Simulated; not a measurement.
Run report: HfS2, molecular dynamics

The run: molecular dynamics of HfS2. Method and program: RKS revPBE-d3bj/def2-SVP.

The geometry comes from this level: PBE0-D4/def2-TZVP. Figures and captions count atoms from 1; the log counts them from 0 in places.

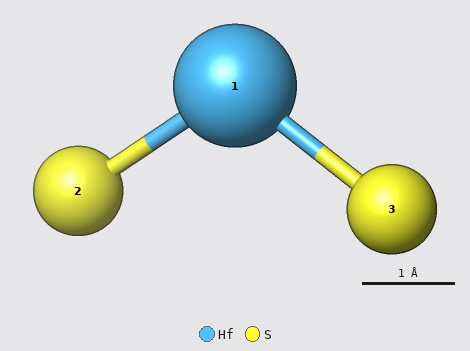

Figure 1. The starting structure (ball-and-stick view, seen at a tilt; atoms are numbered from 1 in the order of the input). Sticks mark near contacts. Bond lengths as drawn: Hf–S 2.21 Å.

## The input
```yaml
crystal:
  periodic: [false, false, false]
  atoms:
    - {symbol: Hf, position_ang: [0.223231, 0.646714, -0.488356]}
    - {symbol: S, position_ang: [-1.864308, 0.093772, -0.004595]}
    - {symbol: S, position_ang: [1.641077, -0.740487, 0.492951]}
basis:
  gaussian: {orbitals: def2-SVP}
hamiltonian: {xc: {name: revPBE}, dispersion: d3bj}
md: {timestep: 2 fs, n_steps: 15, ensemble: nve, temperature: 1000, initial_velocities: maxwell_boltzmann, seed: 646}
scf: {omitted_lower_state_checks: [starts]}
```

Hardware: 4 threads of AMD EPYC, 15 GiB of memory available, shared host.

Launch command:
```bash
dft run in.yaml --threads 4 --pin off --events-out ev --progress --plain --max-ram 3916MiB
```

## Output
```
Functional definition: revPBE
  name "revPBE"
  cite "Zhang & Yang, Phys. Rev. Lett. 80, 890 (1998) doi:10.1103/PhysRevLett.80.890"
  cite "Perdew, Burke & Ernzerhof, Phys. Rev. Lett. 77, 3865 (1996) doi:10.1103/PhysRevLett.77.3865"
  parameter kappa = 1.245
  parameter beta = 0.06672455060314922
  exchange = pbe_x(kappa = kappa, mu = beta*pi^2/3)
  correlation = pbe_c(beta = beta)
these checks for a lower state are left out or cut short: starts
724 factors; their error is unknown
mean field evaluation 1: about -22964.7018 eV, gradient 3.8e1 eV
mean field evaluation 2: about -22795.5550 eV, gradient 2.3e2 eV
mean field evaluation 4: about -22968.4385 eV, gradient 1.8e1 eV
mean field evaluation 8: about -22969.2657 eV, gradient 3.0e-1 eV
mean field evaluation 16: about -22969.2658 eV, gradient 2.4e-5 eV
mean field -22969.26580799 eV, -844.1049493159 hartree, gradient 2.4e-5 eV, S^2 0.000000; 0 other end points of the search recorded, 0 dependent functions left out
the calculation of the forces begins
reference -22969.26586661 eV, -844.1049514702 hartree; 22, 22 occupied and 46, 46 virtual orbitals, 724 factors
md step     0: t =     0.00 fs  T =  1000.0 K  F+E_penalty+E_count = -22969.46726974 eV  E_kin = 0.129260 eV  conserved = -22969.33800974 eV  (27 SCF iters)
these checks for a lower state are left out or cut short: starts, cluster_reference, orbital_swaps, neighbouring_geometries, increment
724 factors; their error is unknown
mean field -22969.24988614 eV, -844.1043641987 hartree, gradient 2.0e-5 eV, S^2 0.000000; 0 other end points of the search recorded, 0 dependent functions left out
[... from here on the field's lines of each further geometry are left out, up to the last ...]
md step     1: t =     2.00 fs  T =   884.2 K  F+E_penalty+E_count = -22969.45218556 eV  E_kin = 0.114289 eV  conserved = -22969.33789629 eV  (32 SCF iters)
md step     2: t =     4.00 fs  T =   739.2 K  F+E_penalty+E_count = -22969.43327463 eV  E_kin = 0.095548 eV  conserved = -22969.33772700 eV  (33 SCF iters)
md step     3: t =     6.00 fs  T =   586.5 K  F+E_penalty+E_count = -22969.41333730 eV  E_kin = 0.075811 eV  conserved = -22969.33752604 eV  (33 SCF iters)
md step     4: t =     8.00 fs  T =   451.0 K  F+E_penalty+E_count = -22969.39562280 eV  E_kin = 0.058292 eV  conserved = -22969.33733057 eV  (33 SCF iters)
md step     5: t =    10.00 fs  T =   356.4 K  F+E_penalty+E_count = -22969.38324736 eV  E_kin = 0.046065 eV  conserved = -22969.33718284 eV  (32 SCF iters)
md step     6: t =    12.00 fs  T =   320.4 K  F+E_penalty+E_count = -22969.37853904 eV  E_kin = 0.041419 eV  conserved = -22969.33711993 eV  (32 SCF iters)
md step     7: t =    14.00 fs  T =   350.6 K  F+E_penalty+E_count = -22969.38248268 eV  E_kin = 0.045323 eV  conserved = -22969.33715948 eV  (32 SCF iters)
md step     8: t =    16.00 fs  T =   442.2 K  F+E_penalty+E_count = -22969.39445102 eV  E_kin = 0.057157 eV  conserved = -22969.33729434 eV  (32 SCF iters)
md step     9: t =    18.00 fs  T =   578.9 K  F+E_penalty+E_count = -22969.41231689 eV  E_kin = 0.074823 eV  conserved = -22969.33749386 eV  (32 SCF iters)
md step    10: t =    20.00 fs  T =   736.6 K  F+E_penalty+E_count = -22969.43292170 eV  E_kin = 0.095208 eV  conserved = -22969.33771355 eV  (32 SCF iters)
md step    11: t =    22.00 fs  T =   888.5 K  F+E_penalty+E_count = -22969.45275510 eV  E_kin = 0.114846 eV  conserved = -22969.33790887 eV  (32 SCF iters)
md step    12: t =    24.00 fs  T =  1010.4 K  F+E_penalty+E_count = -22969.46864665 eV  E_kin = 0.130601 eV  conserved = -22969.33804599 eV  (32 SCF iters)
md step    13: t =    26.00 fs  T =  1084.6 K  F+E_penalty+E_count = -22969.47829789 eV  E_kin = 0.140190 eV  conserved = -22969.33810829 eV  (32 SCF iters)
md step    14: t =    28.00 fs  T =  1102.1 K  F+E_penalty+E_count = -22969.48055679 eV  E_kin = 0.142461 eV  conserved = -22969.33809616 eV  (32 SCF iters)
the calculation of the forces begins
reference -22969.27178359 eV, -844.1051689152 hartree; 22, 22 occupied and 46, 46 virtual orbitals, 724 factors
these checks for a lower state are left out or cut short: starts
724 factors; their error is unknown
mean field -22969.27172541 eV, -844.1051667773 hartree, gradient 1.8e-5 eV, S^2 0.000000; 0 other end points of the search recorded, 0 dependent functions left out
the calculation of the forces begins
reference -22969.27178359 eV, -844.1051689152 hartree; 22, 22 occupied and 46, 46 virtual orbitals, 724 factors
md step    15: t =    30.00 fs  T =  1063.0 K  F+E_penalty+E_count = -22969.47543042 eV  E_kin = 0.137407 eV  conserved = -22969.33802325 eV  (33 SCF iters)
```

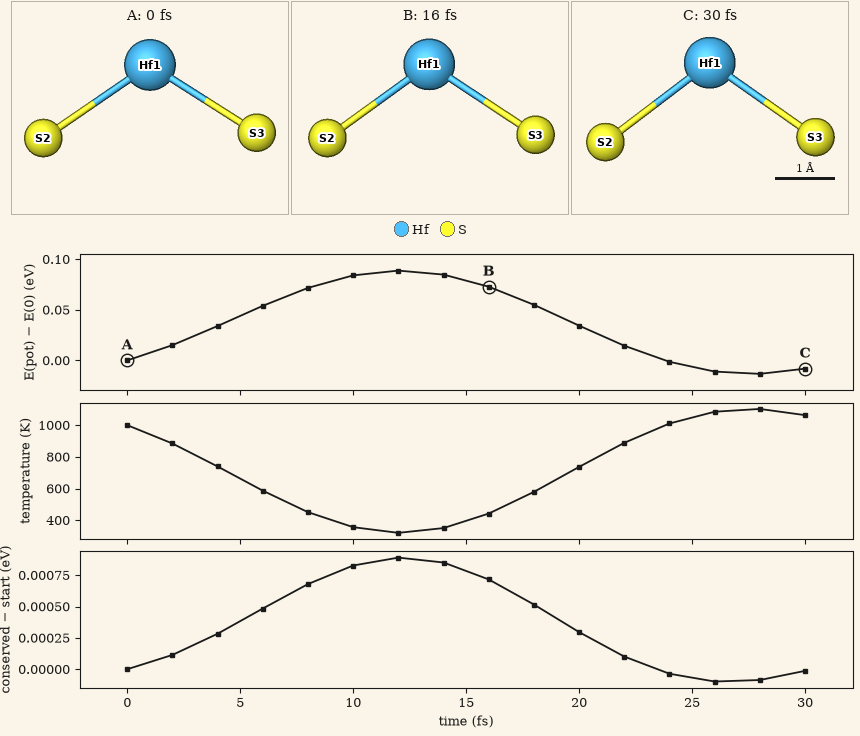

Figure 2. Frames of the molecular dynamics (ball-and-stick, seen at a tilt) above the curves, on which the letters mark them. The trajectory kept here has 16 frames over 30 fs. The temperature starts at 1000 K, ranges from 320 to 1102 K and averages 863 K over the second half. The potential energy ends 0.008 eV below its first value. The conserved quantity stays within 0.00099 eV. After an unweighted best fit of the last frame on the first, the root-mean-square displacement is 0.06 Å.

```
Total energy: -22969.47548859 eV, -844.1126549361 hartree
Atom 0 at     0.228519     0.670849    -0.506475 Å, force     0.102351    -0.677567     0.499916 eV/Å
Atom 1 at    -1.851145     0.022632     0.047808 Å, force     0.171619     0.184223    -0.142884 eV/Å
Atom 2 at     1.598474    -0.803711     0.541419 Å, force    -0.273970     0.493344    -0.357031 eV/Å
Dipole moment:     0.347218     1.066771    -0.804822 e Å
Checks for a lower state left out: starts
```

## Trajectory as extended XYZ (Å, eV, eV/Å), 16 frames, from step=0 to step=15
```
3
Properties=species:S:1:pos:R:3:forces:R:3 step=0 time_fs=0.0 energy=-22969.46727 temperature=1000.0
Hf    0.2232    0.6467   -0.4884    0.2885   0.8358  -0.6312
S    -1.8643    0.0938   -0.0046   -0.6535  -0.2967   0.2433
S     1.6411   -0.7405    0.4930    0.3650  -0.5391   0.3879
3
Properties=species:S:1:pos:R:3:forces:R:3 step=1 time_fs=2.0 energy=-22969.45219 temperature=884.2
Hf    0.2213    0.6469   -0.4884    0.6682   0.9688  -0.7433
S    -1.8486    0.0938   -0.0052   -1.0564  -0.4063   0.3388
S     1.6361   -0.7417    0.4940    0.3882  -0.5625   0.4044
3
Properties=species:S:1:pos:R:3:forces:R:3 step=2 time_fs=4.0 energy=-22969.43327 temperature=739.2
Hf    0.2195    0.6473   -0.4887    1.0466   1.0770  -0.8368
S    -1.8341    0.0934   -0.0054   -1.4410  -0.5108   0.4299
S     1.6316   -0.7436    0.4956    0.3944  -0.5661   0.4069
3
Properties=species:S:1:pos:R:3:forces:R:3 step=3 time_fs=6.0 energy=-22969.41334 temperature=586.5
Hf    0.2179    0.6480   -0.4891    1.4006   1.1529  -0.9056
S    -1.8213    0.0924   -0.0051   -1.7843  -0.6035   0.5108
S     1.6276   -0.7461    0.4976    0.3838  -0.5493   0.3948
3
Properties=species:S:1:pos:R:3:forces:R:3 step=4 time_fs=8.0 energy=-22969.39562 temperature=451.0
Hf    0.2167    0.6489   -0.4897    1.7058   1.1898  -0.9437
S    -1.8107    0.0906   -0.0041   -2.0630  -0.6774   0.5754
S     1.6241   -0.7494    0.5001    0.3572  -0.5124   0.3683
3
Properties=species:S:1:pos:R:3:forces:R:3 step=5 time_fs=10.0 energy=-22969.38325 temperature=356.4
Hf    0.2158    0.6500   -0.4906    1.9394   1.1824  -0.9463
S    -1.8026    0.0880   -0.0025   -2.2560  -0.7259   0.6181
S     1.6210   -0.7532    0.5031    0.3166  -0.4565   0.3282
3
Properties=species:S:1:pos:R:3:forces:R:3 step=6 time_fs=12.0 energy=-22969.37854 temperature=320.4
Hf    0.2153    0.6514   -0.4916    2.0835   1.1275  -0.9106
S    -1.7972    0.0846   -0.0001   -2.3478  -0.7438   0.6347
S     1.6182   -0.7576    0.5065    0.2643  -0.3837   0.2759
3
Properties=species:S:1:pos:R:3:forces:R:3 step=7 time_fs=14.0 energy=-22969.38248 temperature=350.6
Hf    0.2153    0.6531   -0.4928    2.1279   1.0249  -0.8359
S    -1.7946    0.0802    0.0030   -2.3309  -0.7282   0.6225
S     1.6158   -0.7625    0.5102    0.2030  -0.2967   0.2134
3
Properties=species:S:1:pos:R:3:forces:R:3 step=8 time_fs=16.0 energy=-22969.39445 temperature=442.2
Hf    0.2157    0.6550   -0.4942    2.0714   0.8777  -0.7245
S    -1.7949    0.0750    0.0069   -2.2072  -0.6789   0.5815
S     1.6137   -0.7677    0.5141    0.1358  -0.1988   0.1430
3
Properties=species:S:1:pos:R:3:forces:R:3 step=9 time_fs=18.0 energy=-22969.41232 temperature=578.9
Hf    0.2166    0.6570   -0.4958    1.9223   0.6923  -0.5815
S    -1.7978    0.0689    0.0115   -1.9879  -0.5986   0.5142
S     1.6117   -0.7731    0.5182    0.0656  -0.0936   0.0673
3
Properties=species:S:1:pos:R:3:forces:R:3 step=10 time_fs=20.0 energy=-22969.43292 temperature=736.6
Hf    0.2179    0.6593   -0.4975    1.6958   0.4773  -0.4138
S    -1.8031    0.0622    0.0167   -1.6911  -0.4925   0.4250
S     1.6097   -0.7787    0.5224   -0.0046   0.0152  -0.0111
3
Properties=species:S:1:pos:R:3:forces:R:3 step=11 time_fs=22.0 energy=-22969.45275 temperature=888.5
Hf    0.2195    0.6616   -0.4993    1.4119   0.2432  -0.2300
S    -1.8104    0.0548    0.0225   -1.3397  -0.3671   0.3196
S     1.6078   -0.7842    0.5266   -0.0722   0.1239  -0.0896
3
Properties=species:S:1:pos:R:3:forces:R:3 step=12 time_fs=24.0 energy=-22969.46865 temperature=1010.4
Hf    0.2215    0.6639   -0.5011    1.0921   0.0009  -0.0388
S    -1.8193    0.0470    0.0286   -0.9573  -0.2300   0.2043
S     1.6058   -0.7896    0.5307   -0.1348   0.2291  -0.1655
3
Properties=species:S:1:pos:R:3:forces:R:3 step=13 time_fs=26.0 energy=-22969.47830 temperature=1084.6
Hf    0.2237    0.6663   -0.5029    0.7567  -0.2391   0.1512
S    -1.8294    0.0389    0.0349   -0.5664  -0.0884   0.0855
S     1.6036   -0.7948    0.5346   -0.1903   0.3275  -0.2367
3
Properties=species:S:1:pos:R:3:forces:R:3 step=14 time_fs=28.0 energy=-22969.48056 temperature=1102.1
Hf    0.2261    0.6686   -0.5047    0.4226  -0.4677   0.3328
S    -1.8402    0.0308    0.0414   -0.1854   0.0513  -0.0317
S     1.6012   -0.7995    0.5382   -0.2372   0.4164  -0.3011
3
Properties=species:S:1:pos:R:3:forces:R:3 step=15 time_fs=30.0 energy=-22969.47543 temperature=1063.0
Hf    0.2285    0.6708   -0.5065    0.1024  -0.6776   0.4999
S    -1.8511    0.0226    0.0478    0.1716   0.1842  -0.1429
S     1.5985   -0.8037    0.5414   -0.2740   0.4933  -0.3570
```

## Summary

| quantity | value |
| --- | --- |
| outcome | finished |
| mean temperature over the second half | 863 K |
| trajectory | 15 steps, 30 fs |
| ensemble | nve |
| temperature in the input | 1000 K |
| time step | 2 fs |
| potential energy (last step) | −22969.4755 eV |
| mean-field energy (last step) | −22969.2718 eV |
| dispersion energy (last step) | −0.2037 eV |
| SCF solution under orbital rotations (last step) | stable |
| largest force (length of the vector) (last step) | 0.848 eV/Å |
| dipole moment (last step) | 6.63 D |
| wall time | 4.5 s (CPU time 15 s) |
| peak memory | 0.28 GiB |

## Notes

So short a trajectory is not equilibrated.
